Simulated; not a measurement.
# Ga_Si (−1) in a 72-atom cell of SiO2 (P3_121), part 2 of 2

Aim: the structure, spin and electronic states of Ga_Si in SiO2 (P3_121) with charge −1. The model is a cell of 72 host atoms with 1 Si taken out and 1 Ga put in.

Plane-wave PAW DFT, r2SCAN; relaxation and single points of a defect supercell at fixed charge in a uniform background.

So far: Starting point; Relaxation, r2SCAN.

## 3. Single point

Level of this step: plane-wave PAW DFT, r2SCAN; single point of a charged defect supercell on the structure relaxed with r2SCAN; PAW set soft_1.

Defect states can disperse in a cell of this size, so the energy is taken again at a 2×2×2 shifted mesh, on the relaxed structure. This run also reports how far each state near the gap is spread.

The sampling is now a 2×2×2 shifted mesh.

File qm1.point/input.yaml:

```yaml
crystal:
  checkpoint: "../qm1.relax.run"
  host: checkpoint
total_charge: -1
basis:
  ecutwfc: 500
  xc_grid: 2
hamiltonian:
  xc: r2scan
  pseudopotentials: { kind: paw, paw: { folder: soft_1 } }
kpoints:
  mp_grid: { grid: [2, 2, 2], shift: [0.5, 0.5, 0.5] }
scf:
  occupations: { method: fermi_dirac, width: 0.01 }
  max_iter: 80
output:
  forces: true
  eigenvalues: true
  charged_corrections:
    epsilon: [2.49, 2.49, 2.52]
    static_epsilon: [4.64, 4.64, 4.86]
    defect_position: [0.265514, 0.265514, 0.5]
  eigenstates: { localisation: true }
  populations: true
  band_densities: [{ bands: [v1, v1] }, { bands: [c1, c1] }]
  write_density: true
  write_potential: true
  volumetric_format: npy
  elf: true
checkpoint:
  read: "../qm1.relax.run"
  write: "../qm1.point.run"
  compress: false
  write_wavefunctions: false
  write_every: 100000
```

Run with:

```bash
dft run input.yaml --threads 8 --pin off --max-ram 22609MiB --backend cpu --events-out ev --progress --plain --runs-dir out
```

Numbers of over 12 decimals in the logs are rounded to 6 here.

Log:

```text
[...]
crystal.checkpoint: the structure is that of <dir>, a `relax` run, at its step 6: its result, under r2scan at a charge of -1 e; 72 atoms read, 0 with a starting moment; crystal.structure_sha256 for this input is
[...]
Crystal: 72 atoms, lattice volume = 908.797 Å³
Basis set: ecut = 500 eV, 23025 PW (Γ), exchange–correlation on 144×144×160 points (8 copies of the dense FFT grid, shifted against one another)
Bands: 269, of which v1, the nominal top of the filled ones, is band 197 counted from 1 (196 counted from 0)
Symmetry: 1 space group operations
[...]
k-points: 4 of 8 (time reversal used)
[...]
Stability of the state it starts from, as read at its close in the unpolarized treatment: not read negative (Ritz values of 1 − χ₀K, real part plus size of imaginary part, from 0.95 to 1.3, by its mixing steps under no symmetry)
[...]
SCF iter   4: F=-45864.957664 eV  HF=-45864.957664 eV  |F-HF|=9.63e-9  |Δ(HF+E_count)|=   5.12e-8  Δρ=1.90e-6  dr2=3.20e-8  dr2_τ=1.40e-9  ethr=2.54e-11  ⟨swp⟩=11.2  Hψ=8529  notcnv=0
SCF 1 converged in 4 iterations: F = -45864.957664 eV  dr2 = 3.20e-8
[...]
SCF converged after 4 iterations
Free energy (F): -45864.957664 eV
[...]
Internal energy: -45864.957664 eV  (E = F + TS)
E sigma→0 (E₀):  -45864.957664 eV
Fermi energy:    5.791171 eV
[...]
--- Forces (eV/Å), atoms counted from 1 ---
  atom   1  Si    -0.00345307    -0.00124526    -0.00504129
  atom   2  Si    -0.00472237    -0.00249760     0.00148916
  [... 1 atom left out ...]
  atom   4  O      0.01024365    -0.00085659     0.00467307
  [... 4 atoms left out ...]
  atom   9  O      0.00499504    -0.00027137    -0.00459003
  atom  10  Ga    -0.00288498    -0.00492462     0.00164508
  [... 1 atom left out ...]
  atom  12  Si    -0.00203599    -0.00463795     0.00071006
  [... 1 atom left out ...]
  atom  14  O     -0.00199077     0.00117515     0.00185138
  [... 1 atom left out ...]
  atom  16  O     -0.00590806     0.00403471    -0.00599809
  [... 13 atoms left out ...]
  atom  30  Si     0.00145258    -0.00557559    -0.00107683
  [... 1 atom left out ...]
  atom  32  O      0.00232460    -0.00371672     0.00130686
  [... 5 atoms left out ...]
  atom  38  Si    -0.00412445    -0.00185013     0.00470508
  [... 34 atoms left out ...]
  max |Σ_I F_I| component: 1.21e-3 eV/Å
[...]
F Makov-Payne    = n/a  (the rows are of the electrons' constant alone; dft place-levels tells what screens the charge)
[...]
--- Band table (eV) ---
[...]
[... further k-points left out ...]
--- Löwdin populations: 72 sites ---
  site symbol       q [e]
     0     Si      2.2037
     1     Si      2.2324
  [... 1 atom left out ...]
     3      O      6.8083
  [... 4 atoms left out ...]
     8      O      6.8081
     9     Ga     11.7973
  [... 1 atom left out ...]
    11     Si      2.2324
  [... 1 atom left out ...]
    13      O      6.8081
  [... 1 atom left out ...]
    15      O      6.8084
  [... 13 atoms left out ...]
    29     Si      2.2326
  [... 1 atom left out ...]
    31      O      6.7948
  [... 5 atoms left out ...]
    37     Si      2.2326
  [... 34 atoms left out ...]
  spilling = 0.013075 (of n_electrons = 394.000000)
--- Band densities, each state counted as filled ---
  window                                       electrons  max residual (eV)  cut levels
  bands: [v1, v1]                               2.000000             1.0e-9           0
  bands: [c1, c1]                               2.000000             7.5e-5           0
```

Wall time 92 s (8 threads of Arm Neoverse V2, shared host); peak memory 5.6 GiB.

The column dr2 measures how far the density is from self-consistency, as an energy; F and HF (Harris–Foulkes) agree once it is small.

Under r2SCAN at a 2×2×2 shifted mesh the largest force component on this structure is 0.01 eV/Å.

States next to the filling edge at the first k-point, on the run's own zero (eigenstates.tsv). The participation number counts the atoms that a state is spread over, of 72; bands count from 0.

```csv
spin,band,energy (eV),occupation,participation,largest share on,share
both,191,2.028,2.00,12.1,O9,0.20
both,192,2.048,2.00,16.0,O16,0.12
both,193,2.349,2.00,8.5,O4,0.18
both,194,2.442,2.00,7.2,O14,0.26
both,195,2.481,2.00,8.1,O9,0.20
both,196,2.585,2.00,6.7,O16,0.23
both,197,9.422,0.00,66.3,Ga10,0.03
both,198,10.087,0.00,45.8,Ga10,0.06
both,199,10.202,0.00,55.8,O49,0.03
both,200,10.343,0.00,63.8,O5,0.03
both,201,10.812,0.00,50.9,Ga10,0.05
```

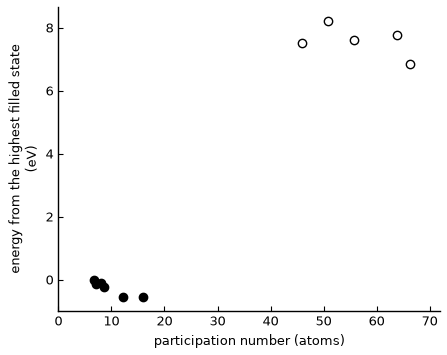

States next to the filling edge at the first k-point: energy against spread. Filled marks are occupied, open marks empty.

Under r2SCAN at the first k-point of a 2×2×2 shifted mesh, the highest filled state is spread over 7 of 72 atoms, and the lowest empty one, 6.84 eV above it, is spread over 66 of 72 atoms.

Valence electrons by atom (Löwdin), nearest atoms first, with the excess over far atoms of the same element, which can also hold differences between inequivalent host sites (the log counts sites from 0):

```csv
atom,distance from the centre (Å),electrons,excess
Ga10,0.11,11.797,-
O16,1.75,6.808,0.013
O4,1.76,6.808,0.012
O14,1.87,6.808,0.012
O9,1.87,6.808,0.012
Si12,3.04,2.232,0.027
Si2,3.04,2.232,0.027
Si30,3.14,2.233,0.027
```

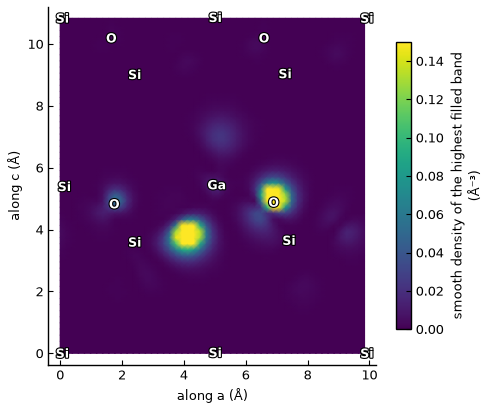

Smooth density of the highest filled band in the ac plane at fractional y = 0.266, through the centre, with atoms of Si and O and Ga within 0.45 Å of it.

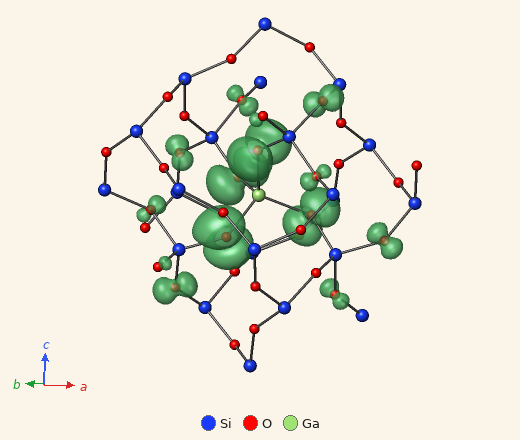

Surface of smooth density of the highest filled band = 0.027 Å⁻³, which holds about 70 % of the integral of its size. Atoms within 5.5 Å of the centre are drawn.

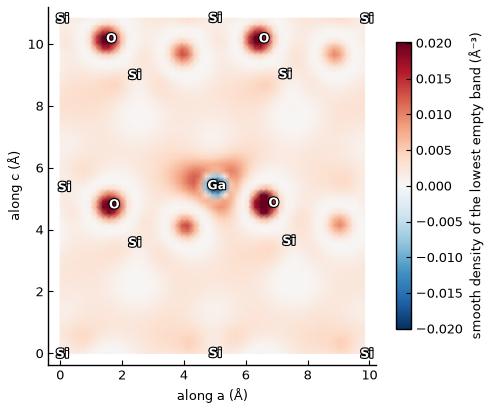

Smooth density of the lowest empty band in the ac plane at fractional y = 0.266, through the centre, with atoms of Si and O and Ga within 0.45 Å of it.

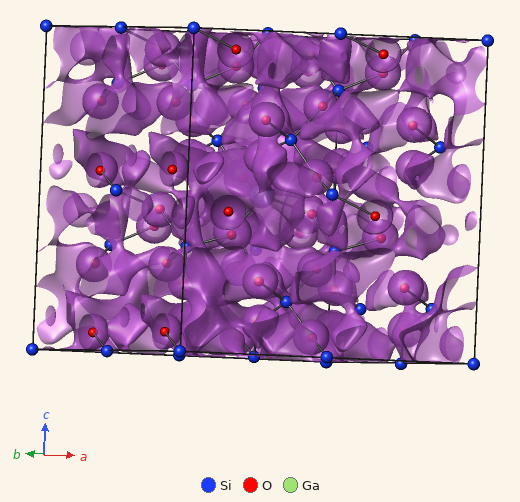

Surfaces of smooth density of the lowest empty band = ±0.0026 Å⁻³, which hold about 50 % of the integral of its size. The two colours are the two signs. Bonds to atoms that aren't drawn are left out.

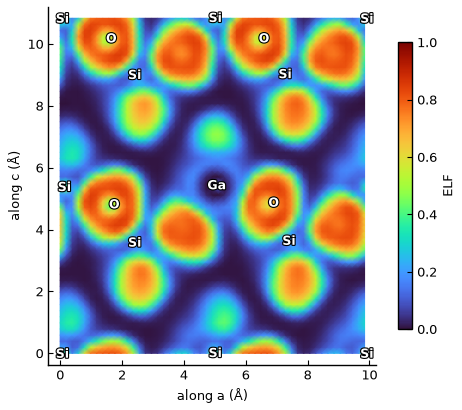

ELF in the ac plane at fractional y = 0.266, through the centre, with atoms of Si and O and Ga within 0.45 Å of it. It is the smooth field of the valence electrons, not physical close to the nuclei.

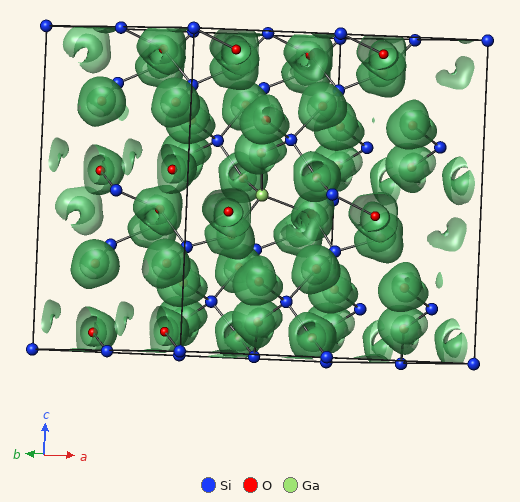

Surface of ELF = 0.79. Bonds to atoms that aren't drawn are left out.

From the caveats of place-levels on the r2SCAN run of this state at a 2×2×2 shifted mesh, each cut to its opening words:

- charge −1: it parts from the run at its places by a charge that spreads by about 2.4 Å along one vector (1.9 Å or more is wide), by its potential at epsilon [2.49, 2.49, [...]
- charge −1: its alignment with the host at atomic sites is doubtful: the mean over the far sites moves by -0.0503 eV from their farther parts to their nearer, more than [...]
- charge −1: its displacements don't fall off away from the defect: farther atoms stand 0.046 Å off the host's places

## 4. Results

| Item | Value |
| --- | --- |
| charge | −1 |
| total moment | none, the run has no spin polarisation |
| energy gained in the first finished relaxation of this state as set up | 5.71 eV, from the randomly displaced start |
| largest displacement from the ideal sites | 0.31 Å |
| neighbours of Ga10 | O 1.80, O 1.80, O 1.81, O 1.81, Si 3.09, Si 3.09, Si 3.11, Si 3.11 Å |
| move of Ga10 off its site | 0.10 Å |
| highest filled state at the first k-point | spread over 7 of 72 atoms |
| lowest empty state at the first k-point | 6.84 eV above it, spread over 66 of 72 atoms |

**Reading.** At charge −1 the cell relaxes by 5.71 eV from its start (a figure that depends in part on that start) in its first finished relaxation; after the last one (r2SCAN) atoms stand up to 0.31 Å from the ideal sites; at the first k-point the highest filled state is spread over 7 of 72 atoms and the lowest empty one lies 6.84 eV above it. place-levels (r2SCAN) holds charge −1 at 0 μB, and puts (0/−1) at 0.78 eV above the valence top, with a gap of 6.60 eV. The energy fell by 5.712 eV from the randomly displaced start; against the sites as typed, O14 ends farthest off, by 0.31 Å, once the mean shift is taken out. Against a neutral run at the same places, place-levels reads the difference in charge as wide (2.35 Å where it is widest against the cell, wide from 1.88 Å); the carrier so read can be that of either run. What this leaves open: r2SCAN makes the gap too small and tends to spread out bound carriers.

[Logs are printed without paths, hosts, clocks, repeated set-up lines and the standing remarks that a program may print on its own settings, such as how far it seeks lower states.]

[Hosts, paths, dates, database ids (printed as entryN), source tags and the programs' standing remarks are cut or masked in the printed files.]

[A defect's name tells the site on which it was built; relaxed atoms can leave that site.]

[For some hosts the program warned that the k-mesh of the response run may be too coarse for force constants and the static dielectric constant; such warnings are not shown here.]
